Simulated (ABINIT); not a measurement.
Run report: Ni, single-point calculation (part 1 of 2)

System: Ni (Im-3m, 1 atom in the cell).
Method: Kohn-Sham DFT of a periodic cell, PBEsol, PseudoDojo NC SR PBEsol v0.4.1 standard, spin-polarised (ABINIT 10.8.3).

The structure derives from a Materials Project entry.

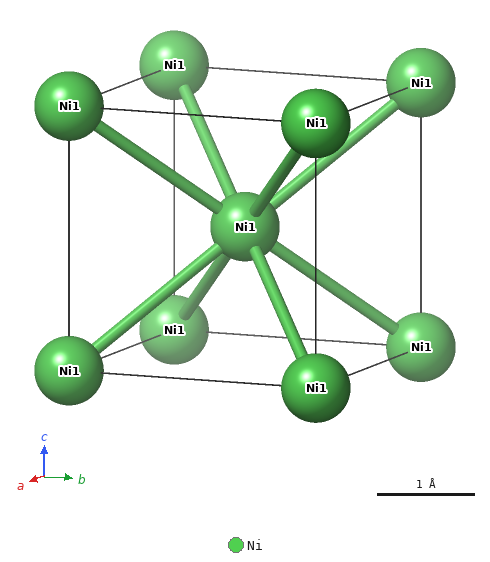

The structure (ball-and-stick view of the cell 2 times as large as that of the calculation, set on its symmetry axes, seen slightly off an axis; atoms are numbered from 1 in the order of the input). An atom can appear more than once, as a periodic image. Near neighbours in the periodic cell (some may lie outside the picture): Ni has 8 Ni at 2.40 Å.

**Input file**
```
# Pseudopotentials
pp_dirpath "./"
pseudos "Ni.upf"

# Structure
acell 3*1.0
rprim
    -2.6148432727     2.6148432727     2.6148432727
     2.6148432727    -2.6148432727     2.6148432727
     2.6148432727     2.6148432727    -2.6148432727
ntypat 1
znucl 28
natom 1
typat 1
xred
     0.0000000000     0.0000000000     0.0000000000

# Plane-wave basis
ecut 49.0

# k points
kptopt 1
ngkpt 13 13 13
nshiftk 1
shiftk 0.0 0.0 0.0

# Exchange and correlation
ixc -116133

# Bands and occupations
nband 14
occopt 3
tsmear 0.00183747

# Spin
nsppol 2
spinat
     0.0000000000     0.0000000000     2.5000000000

# SCF cycle
nstep 100
tolvrs 1.0e-10

# Output
iomode 3
prtwf 0
prtden 0
prteig 0
prtebands 0
```

Run on 1 thread of Arm Neoverse V2, 24 GiB of memory available, shared host.

Run as:
```bash
abinit run.abi > log 2>&1
```

**What the program printed**
```
.Version 10.8.3 of ABINIT
 Symmetries : space group Im -3 m (#229); Bravais cI (body-center cubic)
================================================================================
 Values of the parameters that define the memory need of the present run
     intxc =       0    ionmov =       0      iscf =       7    lmnmax =       6
     lnmax =       6     mgfft =      30  mpssoang =       3    mqgrid =    3001
     natom =       1  nloc_mem =       1    nspden =       2   nspinor =       1
    nsppol =       2      nsym =      48    n1xccc =    2501    ntypat =       1
    occopt =       3   xclevel =       2
       mpw =        1188          nfft =       27000          nkpt =          84
================================================================================
================================================================================

--------------------------------------------------------------------------------
------------- Echo of variables that govern the present computation ------------
--------------------------------------------------------------------------------
 -outvars: echo values of preprocessed input variables --------
            acell      1.0000000000E+00  1.0000000000E+00  1.0000000000E+00 Bohr
              amu      5.86900000E+01
             ecut      4.90000000E+01 Hartree
                       outvar_i_n : Printing only first  50 k-points.
              ixc     -116133
                       outvar_i_n : Printing only first  50 k-points.
         kptrlatt       13    0    0      0   13    0      0    0   13
          kptrlen      5.88775382E+01
            natom           1
            nband          14
            ngfft          30      30      30
             nkpt          84
           nspden           2
           nsppol           2
            nstep         100
             nsym          48
           ntypat           1
                       prtocc : prtvol=0, do not print more k-points.
                       1.000000  1.000000  1.000000  1.000000  1.000000  1.000000
                       1.000000  1.000000  1.000000  0.000000  0.000000  0.000000
                       0.000000  0.000000
                       1.000000  1.000000  1.000000  1.000000  1.000000  1.000000
                       1.000000  1.000000  1.000000  0.000000  0.000000  0.000000
                       0.000000  0.000000
                       1.000000  1.000000  1.000000  1.000000  1.000000  1.000000
                       1.000000  1.000000  1.000000  0.000000  0.000000  0.000000
                       0.000000  0.000000
                       1.000000  1.000000  1.000000  1.000000  1.000000  1.000000
                       1.000000  1.000000  1.000000  0.000000  0.000000  0.000000
                       0.000000  0.000000
                       1.000000  1.000000  1.000000  1.000000  1.000000  1.000000
                       1.000000  1.000000  1.000000  0.000000  0.000000  0.000000
                       0.000000  0.000000
                       1.000000  1.000000  1.000000  1.000000  1.000000  1.000000
                       1.000000  1.000000  1.000000  0.000000  0.000000  0.000000
                       0.000000  0.000000
                       1.000000  1.000000  1.000000  1.000000  1.000000  1.000000
                       1.000000  1.000000  1.000000  0.000000  0.000000  0.000000
                       0.000000  0.000000
                       1.000000  1.000000  1.000000  1.000000  1.000000  1.000000
                       1.000000  1.000000  1.000000  0.000000  0.000000  0.000000
                       0.000000  0.000000
                       1.000000  1.000000  1.000000  1.000000  1.000000  1.000000
                       1.000000  1.000000  1.000000  0.000000  0.000000  0.000000
                       0.000000  0.000000
                       1.000000  1.000000  1.000000  1.000000  1.000000  1.000000
                       1.000000  1.000000  1.000000  0.000000  0.000000  0.000000
                       0.000000  0.000000
                       1.000000  1.000000  1.000000  1.000000  1.000000  1.000000
                       1.000000  1.000000  1.000000  0.000000  0.000000  0.000000
                       0.000000  0.000000
                       1.000000  1.000000  1.000000  1.000000  1.000000  1.000000
                       1.000000  1.000000  1.000000  0.000000  0.000000  0.000000
                       0.000000  0.000000
                       1.000000  1.000000  1.000000  1.000000  1.000000  1.000000
                       1.000000  1.000000  1.000000  0.000000  0.000000  0.000000
                       0.000000  0.000000
                       1.000000  1.000000  1.000000  1.000000  1.000000  1.000000
                       1.000000  1.000000  1.000000  0.000000  0.000000  0.000000
                       0.000000  0.000000
                       1.000000  1.000000  1.000000  1.000000  1.000000  1.000000
                       1.000000  1.000000  1.000000  0.000000  0.000000  0.000000
                       0.000000  0.000000
                       1.000000  1.000000  1.000000  1.000000  1.000000  1.000000
                       1.000000  1.000000  1.000000  0.000000  0.000000  0.000000
                       0.000000  0.000000
                       1.000000  1.000000  1.000000  1.000000  1.000000  1.000000
                       1.000000  1.000000  1.000000  0.000000  0.000000  0.000000
                       0.000000  0.000000
                       1.000000  1.000000  1.000000  1.000000  1.000000  1.000000
                       1.000000  1.000000  1.000000  0.000000  0.000000  0.000000
                       0.000000  0.000000
                       1.000000  1.000000  1.000000  1.000000  1.000000  1.000000
                       1.000000  1.000000  1.000000  0.000000  0.000000  0.000000
                       0.000000  0.000000
                       1.000000  1.000000  1.000000  1.000000  1.000000  1.000000
                       1.000000  1.000000  1.000000  0.000000  0.000000  0.000000
                       0.000000  0.000000
                       1.000000  1.000000  1.000000  1.000000  1.000000  1.000000
                       1.000000  1.000000  1.000000  0.000000  0.000000  0.000000
                       0.000000  0.000000
                       1.000000  1.000000  1.000000  1.000000  1.000000  1.000000
                       1.000000  1.000000  1.000000  0.000000  0.000000  0.000000
                       0.000000  0.000000
                       1.000000  1.000000  1.000000  1.000000  1.000000  1.000000
                       1.000000  1.000000  1.000000  0.000000  0.000000  0.000000
                       0.000000  0.000000
                       1.000000  1.000000  1.000000  1.000000  1.000000  1.000000
                       1.000000  1.000000  1.000000  0.000000  0.000000  0.000000
                       0.000000  0.000000
                       1.000000  1.000000  1.000000  1.000000  1.000000  1.000000
                       1.000000  1.000000  1.000000  0.000000  0.000000  0.000000
                       0.000000  0.000000
                       1.000000  1.000000  1.000000  1.000000  1.000000  1.000000
                       1.000000  1.000000  1.000000  0.000000  0.000000  0.000000
                       0.000000  0.000000
                       1.000000  1.000000  1.000000  1.000000  1.000000  1.000000
                       1.000000  1.000000  1.000000  0.000000  0.000000  0.000000
                       0.000000  0.000000
                       1.000000  1.000000  1.000000  1.000000  1.000000  1.000000
                       1.000000  1.000000  1.000000  0.000000  0.000000  0.000000
                       0.000000  0.000000
                       1.000000  1.000000  1.000000  1.000000  1.000000  1.000000
                       1.000000  1.000000  1.000000  0.000000  0.000000  0.000000
                       0.000000  0.000000
                       1.000000  1.000000  1.000000  1.000000  1.000000  1.000000
                       1.000000  1.000000  1.000000  0.000000  0.000000  0.000000
                       0.000000  0.000000
                       1.000000  1.000000  1.000000  1.000000  1.000000  1.000000
                       1.000000  1.000000  1.000000  0.000000  0.000000  0.000000
                       0.000000  0.000000
                       1.000000  1.000000  1.000000  1.000000  1.000000  1.000000
                       1.000000  1.000000  1.000000  0.000000  0.000000  0.000000
                       0.000000  0.000000
                       1.000000  1.000000  1.000000  1.000000  1.000000  1.000000
                       1.000000  1.000000  1.000000  0.000000  0.000000  0.000000
                       0.000000  0.000000
                       1.000000  1.000000  1.000000  1.000000  1.000000  1.000000
                       1.000000  1.000000  1.000000  0.000000  0.000000  0.000000
                       0.000000  0.000000
                       1.000000  1.000000  1.000000  1.000000  1.000000  1.000000
                       1.000000  1.000000  1.000000  0.000000  0.000000  0.000000
                       0.000000  0.000000
                       1.000000  1.000000  1.000000  1.000000  1.000000  1.000000
                       1.000000  1.000000  1.000000  0.000000  0.000000  0.000000
                       0.000000  0.000000
                       1.000000  1.000000  1.000000  1.000000  1.000000  1.000000
                       1.000000  1.000000  1.000000  0.000000  0.000000  0.000000
                       0.000000  0.000000
                       1.000000  1.000000  1.000000  1.000000  1.000000  1.000000
                       1.000000  1.000000  1.000000  0.000000  0.000000  0.000000
                       0.000000  0.000000
                       1.000000  1.000000  1.000000  1.000000  1.000000  1.000000
                       1.000000  1.000000  1.000000  0.000000  0.000000  0.000000
                       0.000000  0.000000
                       1.000000  1.000000  1.000000  1.000000  1.000000  1.000000
                       1.000000  1.000000  1.000000  0.000000  0.000000  0.000000
                       0.000000  0.000000
                       1.000000  1.000000  1.000000  1.000000  1.000000  1.000000
                       1.000000  1.000000  1.000000  0.000000  0.000000  0.000000
                       0.000000  0.000000
                       1.000000  1.000000  1.000000  1.000000  1.000000  1.000000
                       1.000000  1.000000  1.000000  0.000000  0.000000  0.000000
                       0.000000  0.000000
                       1.000000  1.000000  1.000000  1.000000  1.000000  1.000000
                       1.000000  1.000000  1.000000  0.000000  0.000000  0.000000
                       0.000000  0.000000
                       1.000000  1.000000  1.000000  1.000000  1.000000  1.000000
                       1.000000  1.000000  1.000000  0.000000  0.000000  0.000000
                       0.000000  0.000000
                       1.000000  1.000000  1.000000  1.000000  1.000000  1.000000
                       1.000000  1.000000  1.000000  0.000000  0.000000  0.000000
                       0.000000  0.000000
                       1.000000  1.000000  1.000000  1.000000  1.000000  1.000000
                       1.000000  1.000000  1.000000  0.000000  0.000000  0.000000
                       0.000000  0.000000
```
